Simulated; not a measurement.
**Li24Nb6O23 (charge +2): single-point calculation (part 1 of 3)**

- system: Li24Nb6O23 (defect cell, 53 atoms in the cell, total charge +2)
- method: DFT PBE, scalar-relativistic, plane waves, PAW, spin-polarised

The structure derives from a Materials Project entry.

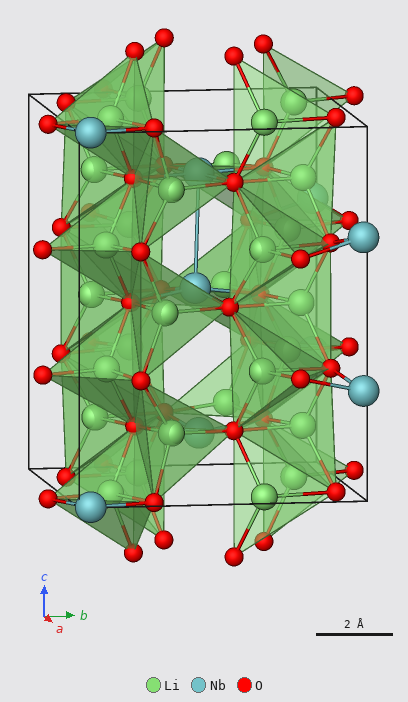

The structure as given in the input (polyhedral view of the cell of the calculation, seen slightly off an axis; polyhedra are completed across the faces of the cell). An atom can appear more than once, as a periodic image.

### Results in brief

| quantity | value |
| --- | --- |
| outcome | converged |
| electrons treated | 286 |
| free energy | −45343.1175 eV |
| Fermi energy | 6.079 eV |
| gap on the k-point mesh | 0.05 eV |
| net moment of the cell | 0.00 μB |
| integrated absolute moment | 0.55 μB |
| largest force (length of the vector) | 1.572 eV/Å |
| hardware | 4 threads of Arm Neoverse V2, 24 GiB of memory available, shared host |
| wall time | 3.1 min (CPU time 12 min) |
| peak memory | 2.6 GiB |

### Remarks

The cell is charged and computed with a neutralising background, so its energy and pressure depend on the cell and aren't those of a real crystal. The k-point mesh is coarse for a cell of this size, so the results may not be converged.

### The input
```yaml
crystal:
  lattice:
    - [7.732884, 0.0, 0.0]
    - [0.0, 7.732884, 0.0]
    - [0.0, 0.0, 10.000422]
  atoms:
    - { symbol: Li, position: [0.1607314613, 0.3527489848, -0.0003247837] }
    - { symbol: Li, position: [0.1564750368, 0.3240534751, 0.3362661919] }
    - { symbol: Li, position: [0.6581405079, 0.835951669, 0.1696678356] }
    - { symbol: Li, position: [0.1552924448, 0.3220212799, 0.6630164574] }
    - { symbol: Li, position: [0.6648326097, 0.8292613681, 0.4983871785] }
    - { symbol: Li, position: [0.6596249428, 0.837536916, 0.8315557389] }
    - { symbol: Li, position: [0.3451326447, 0.8601221957, -0.0002967276] }
    - { symbol: Li, position: [0.8281296597, 0.3499240166, 0.1756857269] }
    - { symbol: Li, position: [0.3375095174, 0.8397232951, 0.3384258113] }
    - { symbol: Li, position: [0.8404130314, 0.3254323946, 0.4985108808] }
    - { symbol: Li, position: [0.3360058363, 0.8400183501, 0.660228558] }
    - { symbol: Li, position: [0.8314723716, 0.3488695098, 0.8260568433] }
    - { symbol: Li, position: [0.650124058, 0.1698693724, 8.84167e-05] }
    - { symbol: Li, position: [0.1743781507, 0.6559293573, 0.1839370256], spin: 0.2 }
    - { symbol: Li, position: [0.6724722847, 0.1523221112, 0.3345686807] }
    - { symbol: Li, position: [0.1710686141, 0.6493187862, 0.4981213136] }
    - { symbol: Li, position: [0.6751945861, 0.1497942634, 0.665610949] }
    - { symbol: Li, position: [0.17184306, 0.6573982276, 0.8185501662], spin: 0.2 }
    - { symbol: Li, position: [0.3382080195, 0.1706751996, 0.1704161495] }
    - { symbol: Li, position: [0.8255743381, 0.6730599471, -0.0005021325], spin: 0.2 }
    - { symbol: Li, position: [0.3399232204, 0.1584775919, 0.4982079137] }
    - { symbol: Li, position: [0.8418356815, 0.663127534, 0.3367874658] }
    - { symbol: Li, position: [0.3376028841, 0.1681822995, 0.8313007602] }
    - { symbol: Li, position: [0.8445506705, 0.6642126312, 0.6619438769] }
    - { symbol: Nb, position: [-0.0145437487, 0.0420050452, 0.0002122101], spin: 0.06 }
    - { symbol: Nb, position: [0.0039499582, -0.0135719324, 0.294926879] }
    - { symbol: Nb, position: [0.4974499516, 0.5037534656, 0.1391054928], spin: -0.15 }
    - { symbol: Nb, position: [0.004728006, -0.0140782371, 0.7050057183] }
    - { symbol: Nb, position: [0.5048162628, 0.4898541623, 0.526578274], spin: -0.16 }
    - { symbol: Nb, position: [0.4982858891, 0.5027755125, 0.8325072018] }
    - { symbol: O, position: [0.5751327175, 0.2672868524, 0.1698034966] }
    - { symbol: O, position: [0.0814598355, 0.753655692, 0.3393196477] }
    - { symbol: O, position: [0.5813027253, 0.2520083848, 0.5003804786] }
    - { symbol: O, position: [0.0828778471, 0.7535176467, 0.6597568738] }
    - { symbol: O, position: [0.575971459, 0.2622894842, 0.8312723211] }
    - { symbol: O, position: [0.2606672283, 0.4252477281, 0.1703113612] }
    - { symbol: O, position: [0.7550947062, 0.9348460304, 0.0003410996] }
    - { symbol: O, position: [0.2664387012, 0.412859863, 0.4990833952] }
    - { symbol: O, position: [0.7660531937, 0.9145219148, 0.3320436469] }
    - { symbol: O, position: [0.2571945837, 0.4244363969, 0.8296291726] }
    - { symbol: O, position: [0.7671754823, 0.9133642577, 0.6669961402] }
    - { symbol: O, position: [0.2339649588, 0.0894943739, 0.0005779093] }
    - { symbol: O, position: [0.2380870458, 0.0715673827, 0.3310427808] }
    - { symbol: O, position: [0.7329993875, 0.5838989191, 0.1678629219] }
    - { symbol: O, position: [0.2384016268, 0.0716070485, 0.6681030615] }
    - { symbol: O, position: [0.7421294777, 0.566853258, 0.4989334563] }
    - { symbol: O, position: [0.7377410527, 0.5837056262, 0.831527402] }
    - { symbol: O, position: [0.9137593061, 0.2747876511, 0.0008429118] }
    - { symbol: O, position: [0.4169857493, 0.7420024609, 0.1643018148] }
    - { symbol: O, position: [0.9232539861, 0.2274733424, 0.327550952] }
    - { symbol: O, position: [0.4281985576, 0.7286489052, 0.4984643062] }
    - { symbol: O, position: [0.9233275264, 0.2266330802, 0.671950151] }
    - { symbol: O, position: [0.4173455178, 0.7436538589, 0.8360681351] }
magnetization:
  spin_polarized: true
total_charge: 2
basis:
  ecutwfc: 420
  fft_grid_basis: typed
kpoints:
  mp_grid: { grid: [2, 2, 1] }
hamiltonian:
  xc: pbe
  pseudopotentials: { kind: paw }
scf:
  occupations: { method: gaussian, width: 0.05 }
output:
  forces: true
  stress: false
  eigenvalues: true
  bader: true
  write_density: true
  volumetric_format: npy
  populations: true
```

Launched with:
```bash
dft run input.yaml --threads 4 --pin off --max-ram 10240MiB --backend cpu --events-out ev --progress --plain --runs-dir out
```

### Log
```
Engine: dft, aarch64-unknown-linux-gnu
Pseudopotentials: kind: paw
Pseudopotential: Li, paw, valence charge 3, recommended cutoff 420 eV (normal), Li.paw
Pseudopotential: Nb, paw, valence charge 13, recommended cutoff 420 eV (normal), Nb.paw
Pseudopotential: O, paw, valence charge 6, recommended cutoff 420 eV (normal), O.paw
Functional definition: PBE
  parameter kappa = 0.804
  parameter beta = 0.06672455060314922
  exchange = pbe_x(kappa = kappa, mu = beta*pi^2/3)
  correlation = pbe_c(beta = beta)
Crystal: 53 atoms, lattice volume = 598.000 Å³
Basis set: ecut = 420 eV, 11677 PW (Γ), exchange–correlation on 108×108×144 points (8 copies of the dense FFT grid, shifted against one another)
Bands: 197, of which v1, the nominal top of the filled ones, is band 143 counted from 1 (142 counted from 0)
Symmetry: 1 space group operations
Space group: P1 (ITA 1), of the structure as read, at distance tolerance 8.4e-5 Å
Magnetic group: BNS 1.1 (UNI 1), of the structure as read, at distance tolerance 8.4e-5 Å
k-points: 4
Non-local potential: Li, projectors of the file, l = 0: 3, l = 1: 2, l = 2: 1
Non-local potential: Nb, projectors of the file, l = 0: 3, l = 1: 2, l = 2: 2, l = 3: 1
Non-local potential: O, projectors of the file, l = 0: 2, l = 1: 2, l = 2: 1
PAW form: soft (Blöchl's): semilocal exchange-correlation on the pseudo side does not see the compensation charge
PAW one-centre angular grid: Li, 110 points (default); XC on 64 Gauss nodes
PAW one-centre angular grid: Nb, 590 points (default); XC on 64 Gauss nodes
PAW one-centre angular grid: O, 110 points (default); XC on 64 Gauss nodes
Initial density: superposition of atomic densities (chi_scale 0.1, normalization cell, long waves kept (reshape's long-wave potential 0.53 eV rms))
Starting moments: Σ|m| = 0.97 μB on 6 of 53 sites
Initial wavefunctions: pseudopotential atomic-orbital guess
Functional: x = pbe(κ = 0.804, μ = 0.2195149727645171), c = pbe(β = 0.06672455060314922)
```
